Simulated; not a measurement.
**Al2H2 (singlet): inputs that go wrong at twist about Al1–Al2 = 90.0°**

2 inputs are run for Al2H2 (singlet) as typed; the log has to tell whether the result can be used and what must change.

Program: an electronic-structure code, Gaussian basis. Level of theory: the settings change from run to run. These are calculated values, not measurements.

17 further runs of the same task are left out: 1 for a mislabelled method, 14 that didn't finish, 2 set aside as unsound or not needed.

**1. What is computed**

The geometry derives from a PBE0/def2-TZVP stationary point (not a proven minimum). One half is turned about the bond named; the halves are rigid.

4 atoms, charge 0, spin multiplicity 1.

Atoms are counted from 1 here; the program's logs count them from 0.

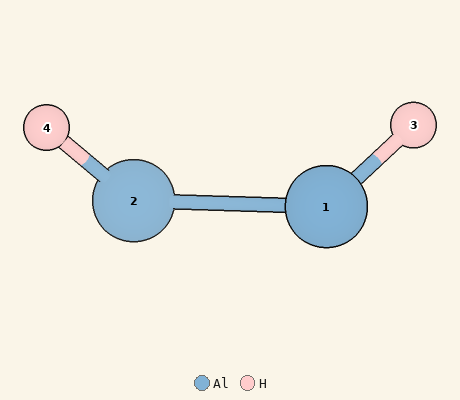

The structure; aluminium light blue, hydrogen pink; atoms are numbered from 1 in the order of the file.

Geometry (Å):

```xyz
4
charge 0, multiplicity 1
Al    0.0252   -0.1786    1.3054
Al    0.0252    0.1284   -1.3113
H     0.0252    1.1188    2.2796
H    -1.3768    0.2235   -2.1221
```

**2. Attempt 1**

File in.yaml:

```yaml
crystal:
  periodic: [false, false, false]
  atoms:
    - {symbol: Al, position_ang: [0.025245, -0.178577, 1.305447]}
    - {symbol: Al, position_ang: [0.025245, 0.128431, -1.311331]}
    - {symbol: H, position_ang: [0.025245, 1.118825, 2.279574]}
    - {symbol: H, position_ang: [-1.376828, 0.223550, -2.122083]}
basis:
  gaussian: {orbitals: STO-3G}
magnetization: {spin_polarized: false, initial_magnetization: 1}
correlation: {active_space: {ras: {orbitals: [3, 1, 6], electrons: 7, max_holes: 3, max_particles: 3}, fixed_orbitals: true}}
```

Started as:

```sh
$ dft run in.yaml --threads 1 --pin off --events-out ev --progress --plain --max-ram 2393MiB
```

What it wrote:

```text
Error: a molecule whose nuclei and cores have a total charge of 28 cannot have a net charge of 0 together with 1 unpaired electrons
```

Run time: 0.03 s. Hardware: 1 thread of Intel Xeon Platinum 8488C, shared host.

What is wrong: The run was refused. The number of unpaired electrons doesn't fit the electron count. Cure: make charge and initial_magnetization agree.

**3. Attempt 2**

File in.yaml:

```yaml
crystal:
  periodic: [false, false, false]
  atoms:
    - {symbol: Al, position_ang: [0.025245, -0.178577, 1.305447]}
    - {symbol: Al, position_ang: [0.025245, 0.128431, -1.311331]}
    - {symbol: H, position_ang: [0.025245, 1.118825, 2.279574]}
    - {symbol: H, position_ang: [-1.376828, 0.223550, -2.122083]}
basis:
  gaussian: {orbitals: 6-31G}
correlation: {active_space: {ras: {orbitals: [4, 0, 16], electrons: 5, max_holes: 2, max_particles: 2}, fixed_orbitals: true}}
accuracy: high
```

Same command.

What it wrote:

```text
Functional definition: HF
  name "HF"
  cite "Fock, Z. Phys. 61, 126 (1930) doi:10.1007/BF01340294"
  parent pbe
  exchange = exact_x
  correlation = 0
652 factors; integrals over basis functions are off by at most 2.8e-9 eV
mean field evaluation 1: about -13192.9078 eV, gradient 7.2e0 eV
mean field evaluation 2: about -13192.9104 eV, gradient 7.2e0 eV
mean field evaluation 4: about -13193.3673 eV, gradient 6.2e-1 eV
mean field evaluation 8: about -13193.3758 eV, gradient 4.2e-3 eV
mean field -13193.37576827 eV, -484.8476166928 hartree, gradient 2.9e-8 eV, S^2 0.000000; 0 other end points of the search recorded, 0 dependent functions left out
reference -13193.37576827 eV, -484.8476166928 hartree; 14, 14 occupied and 16, 16 virtual orbitals, 652 factors
Error: 5 electrons in 20 orbitals form no window around the highest filled level of the reference
```

Wall time 0.33 s (1 thread of Intel Xeon Platinum 8488C, shared host).

Diagnosis: The run stopped with an error. The electron count of the restricted space is wrong. To mend it, count the correlated electrons again.

**4. How the runs ended**

```csv
attempt,level,ended,cause,time
1,CISDT/STO-3G,refused,the number of unpaired electrons doesn't fit the electron count,0.03 s
2,CISD/6-31G,stopped by an error,the electron count of the restricted space is wrong,0.33 s
```

1 refused, 1 stopped by an error.
